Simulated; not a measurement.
## Run report: Mg₁₂SO₁₂, geometry relaxation (part 1 of 3)

System: Mg₁₂SO₁₂ (slab, 25 atoms in the cell).
Method: DFT PBE, scalar-relativistic, plane waves, PAW, PAW set soft_1, spin-polarised.

The structure derives from an entry of the Crystallography Open Database. The input holds or restrains some coordinates. Figures and captions count atoms from 1; the log counts them from 0 in places.

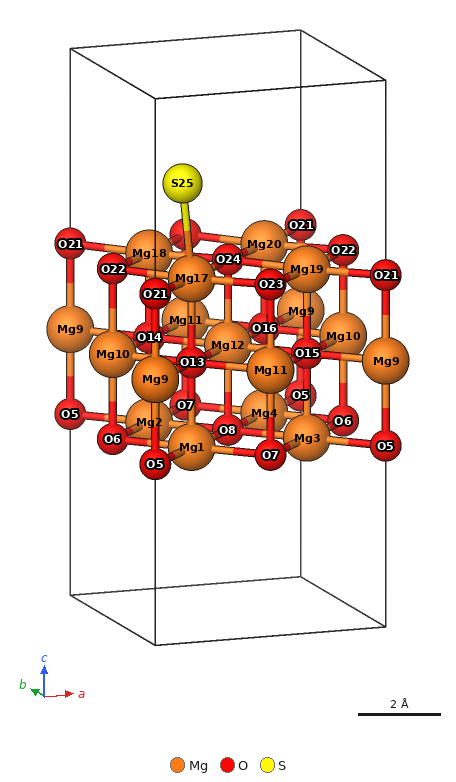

The structure as given in the input (ball-and-stick view of the cell of the calculation, with the vacuum cut short, seen slightly off an axis; atoms are numbered from 1 in the order of the input).

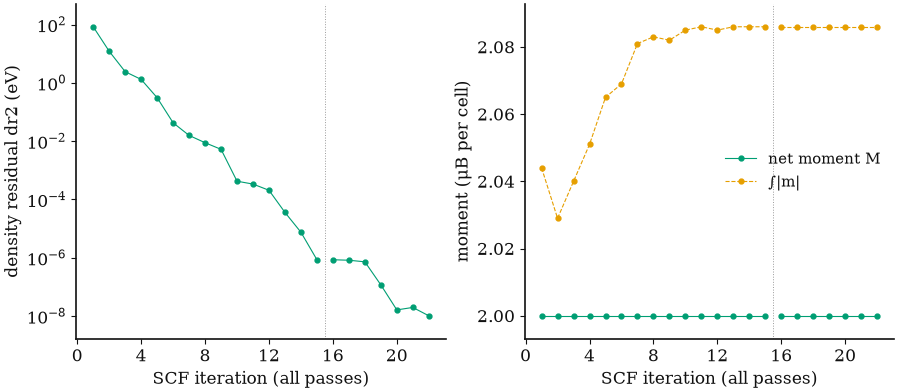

Convergence of the self-consistent field: density residual dr2 and magnetic moment against the SCF iteration. The dotted lines part the SCF passes of the relaxation: geometry steps, rejected trials and re-solves on a re-selected basis. The passes take 15 and 7 iterations. The net moment stays at 2.0 μB per cell.

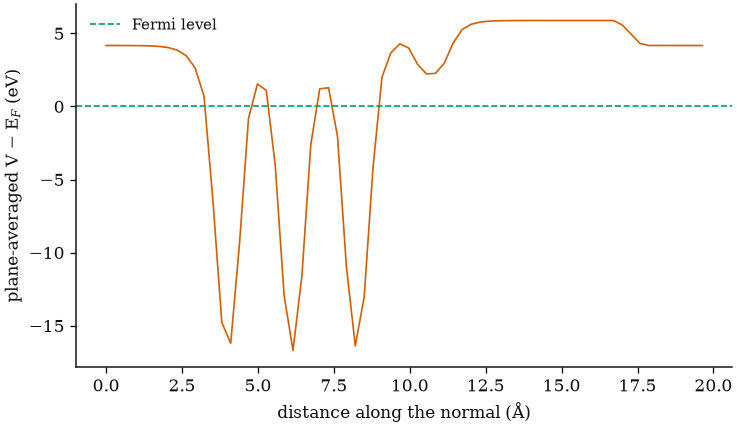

Plane average of the electrostatic potential energy of an electron across the cell, from the Fermi level. The vacuum level lies 5.88 eV above the Fermi level on the upper side and 4.17 eV on the lower.

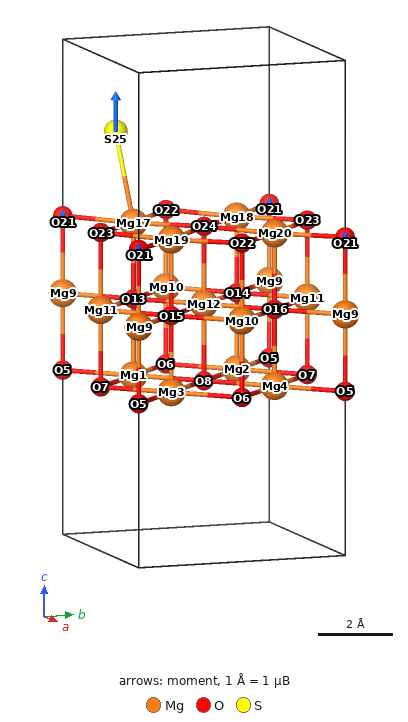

Magnetic moments of the sites as blue arrows (ball-and-stick view of the cell of the calculation, with the vacuum cut short, seen slightly off an axis; atoms are numbered from 1 in the order of the input); small moments hardly show. The run is collinear, so the axis drawn is arbitrary. Site moments: S25 (1.12 μB); O21 (0.16 μB); O22, O23 (0.06 μB). They are counted near the atoms and needn't add up to the moment of the cell.

The input that produced these results follows, with the program's output.

**Input file**
```yaml
crystal:
  lattice:
    - [6.0171792582, 0.0, 0.0]
    - [0.0, 6.0171792582, 0.0]
    - [0.0, 0.0, 19.7799623436]
  atoms:
    - { symbol: Mg, position: [0.25, 0.25, 0.2022248541] }
    - { symbol: Mg, position: [0.25, 0.75, 0.2022248541] }
    - { symbol: Mg, position: [0.75, 0.25, 0.2022248541] }
    - { symbol: Mg, position: [0.75, 0.75, 0.2022248541] }
    - { symbol: O, position: [0.0, 0.0, 0.2022248541] }
    - { symbol: O, position: [0.0, 0.5, 0.2022248541] }
    - { symbol: O, position: [0.5, 0.0, 0.2022248541] }
    - { symbol: O, position: [0.5, 0.5, 0.2022248541] }
    - { symbol: Mg, position: [0.0, 0.0, 0.3100331119] }
    - { symbol: Mg, position: [0.0, 0.5, 0.3100331119] }
    - { symbol: Mg, position: [0.5, 0.0, 0.3100331119] }
    - { symbol: Mg, position: [0.5, 0.5, 0.3100331119] }
    - { symbol: O, position: [0.25, 0.25, 0.309540924] }
    - { symbol: O, position: [0.25, 0.75, 0.309540924] }
    - { symbol: O, position: [0.75, 0.25, 0.309540924] }
    - { symbol: O, position: [0.75, 0.75, 0.309540924] }
    - { symbol: Mg, position: [0.25, 0.25, 0.4161289122] }
    - { symbol: Mg, position: [0.25, 0.75, 0.4161289122] }
    - { symbol: Mg, position: [0.75, 0.25, 0.4161289122] }
    - { symbol: Mg, position: [0.75, 0.75, 0.4161289122] }
    - { symbol: O, position: [0.0, 0.0, 0.4186035443] }
    - { symbol: O, position: [0.0, 0.5, 0.4186035443] }
    - { symbol: O, position: [0.5, 0.0, 0.4186035443] }
    - { symbol: O, position: [0.5, 0.5, 0.4186035443] }
    - { symbol: S, position: [0.1875, 0.1875, 0.5422119284], spin: 2.0 }
basis:
  ecutwfc: 420
kpoints:
  mp_grid: { grid: [5, 5, 1] }
hamiltonian:
  xc: pbe
  pseudopotentials: { kind: paw, paw: { folder: soft_1 } }
scf:
  occupations: { method: gaussian, width: 0.05 }
output:
  forces: true
  eigenvalues: true
  populations: true
magnetization:
  spin_polarized: true
relax:
  adjacent_minimum: "off"
  f_tol: 0.025
  max_steps: 16
  constraints:
    - { sites: [0, 1, 2, 3, 4, 5, 6, 7, 8, 9, 10, 11, 12, 13, 14, 15, 16, 17, 18, 19, 20, 21, 22, 23] }
    - { sites: [24], fix: xy }
efield:
  axis: 3
  dipole_correction: true
  ramp_width: 0.04
```

Launch command:
```bash
dft run input.yaml --threads 8 --pin off --max-ram 22528MiB --backend cpu --events-out ev --progress --plain --runs-dir out
```

**The program's output**
```
Engine: dft, aarch64-unknown-linux-gnu
Pseudopotentials: kind: paw
Pseudopotential: Mg, paw, valence charge 10, recommended cutoff 420 eV (normal), [file]
Pseudopotential: O, paw, valence charge 6, recommended cutoff 420 eV (normal), [file]
Pseudopotential: S, paw, valence charge 6, recommended cutoff 420 eV (normal), [file]
Functional definition: PBE
  parameter kappa = 0.804
  parameter beta = 0.06672455060314922
  exchange = pbe_x(kappa = kappa, mu = beta*pi^2/3)
  correlation = pbe_c(beta = beta)
Crystal: 25 atoms, lattice volume = 716.162 Å³
Basis set: ecut = 420 eV, 13951 PW (Γ), exchange–correlation on 90×90×270 points (8 copies of the dense FFT grid, shifted against one another)
Bands: 125, of which v1, the nominal top of the filled ones, is band 99 counted from 1 (98 counted from 0)
Symmetry: 2 space group operations
k-points: 9 of 25 (time reversal used)
Non-local potential: Mg, projectors of the file, l = 0: 3, l = 1: 2, l = 2: 1
Non-local potential: O, projectors of the file, l = 0: 2, l = 1: 2, l = 2: 1
Non-local potential: S, projectors of the file, l = 0: 2, l = 1: 2, l = 2: 1
PAW form: soft (Blöchl's): semilocal exchange-correlation on the pseudo side does not see the compensation charge
PAW one-centre angular grid: Mg, 110 points (default); XC on 64 Gauss nodes
PAW one-centre angular grid: O, 110 points (default); XC on 64 Gauss nodes
PAW one-centre angular grid: S, 110 points (default); XC on 64 Gauss nodes
Initial density: superposition of atomic densities (neutral atoms: chi_scale 0, normalization atom)
Starting moments: Σ|m| = 2 μB on 1 of 25 sites
Initial wavefunctions: pseudopotential atomic-orbital guess
Functional: x = pbe(κ = 0.804, μ = 0.2195149727645171), c = pbe(β = 0.06672455060314922)
SCF iter   1: F=—  HF=-30849.191736 eV  |F-HF|=—  |Δ(HF+E_count)|=         —  Δρ=5.00e-2 (↑4.96e-2 ↓5.00e-2)  dr2=8.39e1  dr2_m=1.21e-1  M=2.000 μB ∫|m|=2.044 μB  β_m=0.30  ethr=3.10e-3  p=0.000 e·Å  D=7.80e-6 V/Å  ΔV_dip=-0.00 eV  dr2_dipole=1.20e-2  V_vac-E_F(+/−)=6.94/6.94 eV  ⟨swp⟩=8.2  Hψ=10134  notcnv=0  defer=165
efield: sawtooth ramp at fractional position 0.8522 (placed from the atoms, in the widest stretch of the axis that holds none; the zero of the levels goes with the place), width 0.0400; the density the first Hamiltonian is built on has a dipole p = 0.000 e·Å; the dipole correction subtracts the counter field D = 7.80e-6 V/Å, which shifts the + side's vacuum level by -0.00 eV against the − side's; the planar-averaged density in the ramp window peaks in size at 9.5e-6 e/Å³
preconditioner: auto → Resta (q_TF=auto, 2.202 Å⁻¹)  ε∞=2.0  [insulator: Δε(μ)=0.547 eV  Ē_g=12.300 eV  σ=0.050 eV  W_gap=1.00  n_scr=128 (ndim 8)  ℏωp=12.3 eV  f_vac=0.553  D(μ)=0.00/eV (n_scr^D=0)  ε∞_Penn≈2.0  vacuum switching on, ρ_ref=1.1e-2 e/Å³]
spin=Collinear: Resta preconditioning applied to the charge; magnetization (m = ρ↑ − ρ↓) channel mixes plain (no charge-response kernel on spin).
SCF iter   2: F=—  HF=-30827.856484 eV  |F-HF|=—  |Δ(HF+E_count)|=    2.13e1  Δρ=1.66e-2 (↑1.57e-2 ↓1.66e-2)  dr2=1.21e1  dr2_m=8.43e-2  M=2.000 μB ∫|m|=2.029 μB  β_m=0.30  ethr=3.10e-3  p=0.039 e·Å  D=9.93e-3 V/Å  ΔV_dip=-0.20 eV  dr2_dipole=2.75e-3  V_vac-E_F(+/−)=6.57/6.77 eV  ⟨swp⟩=3.1  Hψ=4217  notcnv=0  defer=375  κ⁻¹=1.0e0(r=1)
SCF iter   3: F=—  HF=-30825.361811 eV  |F-HF|=—  |Δ(HF+E_count)|=    2.49e0  Δρ=1.41e-2 (↑1.08e-2 ↓1.41e-2)  dr2=2.41e0  dr2_m=1.30e-1  M=2.000 μB ∫|m|=2.040 μB  β_m=0.30  ethr=3.10e-3  p=-0.022 e·Å  D=-5.44e-3 V/Å  ΔV_dip=0.11 eV  dr2_dipole=1.39e-1  V_vac-E_F(+/−)=6.11/6.00 eV  ⟨swp⟩=2.5  Hψ=3510  notcnv=0  defer=370  κ⁻¹=3.0e-2(r=2)
SCF iter   4: F=—  HF=-30825.211671 eV  |F-HF|=—  |Δ(HF+E_count)|=   1.50e-1  Δρ=7.15e-3 (↑6.63e-3 ↓7.15e-3)  dr2=1.31e0  dr2_m=3.00e-2  M=2.000 μB ∫|m|=2.051 μB  β_m=1.00  ethr=1.22e-3  p=-0.278 e·Å  D=-7.03e-2 V/Å  ΔV_dip=1.39 eV  dr2_dipole=1.15e-2  V_vac-E_F(+/−)=6.10/4.71 eV  ⟨swp⟩=3.3  Hψ=2960  notcnv=0  defer=357  κ⁻¹=2.0e-2(r=3)
SCF iter   5: F=—  HF=-30825.145615 eV  |F-HF|=—  |Δ(HF+E_count)|=   6.61e-2  Δρ=2.72e-3 (↑2.72e-3 ↓2.39e-3)  dr2=3.09e-1  dr2_m=1.82e-3  M=2.000 μB ∫|m|=2.065 μB  β_m=0.30  ethr=6.62e-4  p=-0.385 e·Å  D=-9.73e-2 V/Å  ΔV_dip=1.92 eV  dr2_dipole=2.80e-2  V_vac-E_F(+/−)=5.90/3.98 eV  ⟨swp⟩=2.9  Hψ=3120  notcnv=0  defer=357  κ⁻¹=1.2e-3(r=4)
SCF iter   6: F=—  HF=-30825.134317 eV  |F-HF|=—  |Δ(HF+E_count)|=   1.13e-2  Δρ=2.21e-3 (↑1.14e-3 ↓2.21e-3)  dr2=4.26e-2  dr2_m=1.25e-2  M=2.000 μB ∫|m|=2.069 μB  β_m=1.20  ethr=1.56e-4  p=-0.321 e·Å  D=-8.12e-2 V/Å  ΔV_dip=1.61 eV  dr2_dipole=7.56e-4  V_vac-E_F(+/−)=5.81/4.20 eV  ⟨swp⟩=3.2  Hψ=2967  notcnv=0  defer=357
Mixer restart at iter 6: flushing history
spin-set hold released at iteration 6 (site moments contracting): the magnetisation degrees of freedom join the quasi-Newton model from the next iteration; the mixer history was flushed
SCF iter   7: F=—  HF=-30825.142664 eV  |F-HF|=—  |Δ(HF+E_count)|=   8.35e-3  Δρ=9.72e-4 (↑6.08e-4 ↓9.72e-4)  dr2=1.57e-2  dr2_m=8.20e-4  M=2.000 μB ∫|m|=2.081 μB  β_m=1.20  ethr=2.15e-5  p=-0.337 e·Å  D=-8.51e-2 V/Å  ΔV_dip=1.68 eV  dr2_dipole=2.77e-4  V_vac-E_F(+/−)=5.89/4.21 eV  ⟨swp⟩=2.3  Hψ=3412  notcnv=0  defer=358  κ⁻¹=1.0e0(r=1)
density mixer auto → broyden: gapped, with many states about μ (density of states about μ 0.57 of a free-electron gas's, 128 screened modes)
SCF iter   8: F=—  HF=-30825.148178 eV  |F-HF|=—  |Δ(HF+E_count)|=   5.51e-3  Δρ=7.61e-4 (↑5.02e-4 ↓7.61e-4)  dr2=8.82e-3  dr2_m=2.62e-4  M=2.000 μB ∫|m|=2.083 μB  β_m=1.20  ethr=7.93e-6  p=-0.348 e·Å  D=-8.78e-2 V/Å  ΔV_dip=1.74 eV  dr2_dipole=2.33e-4  V_vac-E_F(+/−)=5.90/4.16 eV  ⟨swp⟩=2.2  Hψ=2611  notcnv=0  defer=358  κ⁻¹=1.8e-1(r=2)
SCF iter   9: F=—  HF=-30825.148630 eV  |F-HF|=—  |Δ(HF+E_count)|=   4.53e-4  Δρ=5.63e-4 (↑3.99e-4 ↓5.63e-4)  dr2=5.23e-3  dr2_m=9.99e-5  M=2.000 μB ∫|m|=2.082 μB  β_m=1.20  ethr=4.46e-6  p=-0.338 e·Å  D=-8.53e-2 V/Å  ΔV_dip=1.69 eV  dr2_dipole=2.11e-5  V_vac-E_F(+/−)=5.88/4.20 eV  ⟨swp⟩=2.0  Hψ=2690  notcnv=0  defer=358  κ⁻¹=2.1e-2(r=3)
SCF iter  10: F=—  HF=-30825.149643 eV  |F-HF|=—  |Δ(HF+E_count)|=   1.01e-3  Δρ=1.86e-4 (↑1.86e-4 ↓1.53e-4)  dr2=4.22e-4  dr2_m=1.33e-4  M=2.000 μB ∫|m|=2.085 μB  β_m=1.20  ethr=2.64e-6  p=-0.336 e·Å  D=-8.48e-2 V/Å  ΔV_dip=1.68 eV  dr2_dipole=7.47e-5  V_vac-E_F(+/−)=5.88/4.20 eV  ⟨swp⟩=2.5  Hψ=2917  notcnv=0  defer=359  κ⁻¹=6.7e-3(r=4)
SCF iter  11: F=—  HF=-30825.150173 eV  |F-HF|=—  |Δ(HF+E_count)|=   5.30e-4  Δρ=2.20e-4 (↑5.96e-5 ↓2.20e-4)  dr2=3.36e-4  dr2_m=6.99e-5  M=2.000 μB ∫|m|=2.086 μB  β_m=1.20  ethr=2.13e-7  p=-0.340 e·Å  D=-8.59e-2 V/Å  ΔV_dip=1.70 eV  dr2_dipole=3.79e-7  V_vac-E_F(+/−)=5.88/4.18 eV  ⟨swp⟩=3.0  Hψ=3219  notcnv=0  defer=359  κ⁻¹=1.1e-3(r=5)
SCF iter  12: F=—  HF=-30825.150245 eV  |F-HF|=—  |Δ(HF+E_count)|=   7.14e-5  Δρ=1.54e-4 (↑5.95e-5 ↓1.54e-4)  dr2=2.06e-4  dr2_m=2.59e-5  M=2.000 μB ∫|m|=2.085 μB  β_m=1.20  ethr=1.70e-7  p=-0.340 e·Å  D=-8.58e-2 V/Å  ΔV_dip=1.70 eV  dr2_dipole=9.11e-8  V_vac-E_F(+/−)=5.88/4.18 eV  ⟨swp⟩=2.5  Hψ=2662  notcnv=0  defer=359  κ⁻¹=2.6e-4(r=6)
SCF iter  13: F=—  HF=-30825.150336 eV  |F-HF|=—  |Δ(HF+E_count)|=   9.10e-5  Δρ=3.93e-5 (↑3.48e-5 ↓3.93e-5)  dr2=3.58e-5  dr2_m=1.21e-6  M=2.000 μB ∫|m|=2.086 μB  β_m=1.20  ethr=1.04e-7  p=-0.340 e·Å  D=-8.59e-2 V/Å  ΔV_dip=1.70 eV  dr2_dipole=3.66e-6  V_vac-E_F(+/−)=5.88/4.18 eV  ⟨swp⟩=2.7  Hψ=3038  notcnv=0  defer=359  κ⁻¹=9.8e-5(r=7)
SCF iter  14: F=—  HF=-30825.150377 eV  |F-HF|=—  |Δ(HF+E_count)|=   4.14e-5  Δρ=2.96e-5 (↑8.37e-6 ↓2.96e-5)  dr2=7.47e-6  dr2_m=1.43e-6  M=2.000 μB ∫|m|=2.086 μB  β_m=1.20  ethr=7.89e-9  p=-0.341 e·Å  D=-8.63e-2 V/Å  ΔV_dip=1.71 eV  dr2_dipole=2.97e-7  V_vac-E_F(+/−)=5.88/4.17 eV  ⟨swp⟩=23.8  Hψ=15666  notcnv=0  κ⁻¹=5.2e-5(r=8)
SCF iter  15: F=-30825.150382 eV  HF=-30825.150381 eV  |F-HF|=1.95e-7  |Δ(HF+E_count)|=   4.14e-6  Δρ=8.90e-6 (↑4.49e-6 ↓8.90e-6)  dr2=8.53e-7  dr2_m=1.13e-7  M=2.000 μB ∫|m|=2.086 μB  ethr=3.77e-9  p=-0.342 e·Å  D=-8.64e-2 V/Å  ΔV_dip=1.71 eV  dr2_dipole=1.39e-8  V_vac-E_F(+/−)=5.88/4.17 eV  ⟨swp⟩=8.8  Hψ=7550  notcnv=0
SCF 1 converged in 15 iterations: F = -30825.150382 eV  dr2 = 8.53e-7
  greatest PAW one-centre occupation: 1.000 electrons in one spin orbital (limit 2), on the Mg atom at site 10 (counted from 0), in its partial waves of l = 0
relax step   1: F+E_penalty+E_count = -30825.15038167 eV  Δ(F+E_penalty+E_count) = +0.000e0 eV  max|allowed force component| = 1.677e-2 eV/Å  Δτ_max = 0.0000 Å  (15 SCF iters, dr2 threshold 1.56e-5 eV, accepted)
Initial density: handed on by an earlier stage of this run
Starting moments: Σ|m| = 2 μB on 1 of 25 sites; this step starts from the density that it was given
Initial wavefunctions: those handed on with the density
iter 1 solved again at ethr=4.30e-10 eV; its pass at ethr=3.10e-3 eV (dr2=8.52e-7 eV) is discarded
```

Run time: a run of the PBE relaxation behind this (25 atoms in its input) took 2.1 min on 8 threads of Arm Neoverse N1, with a peak memory of 3.7 GiB. The host was shared, and the program was a development build.
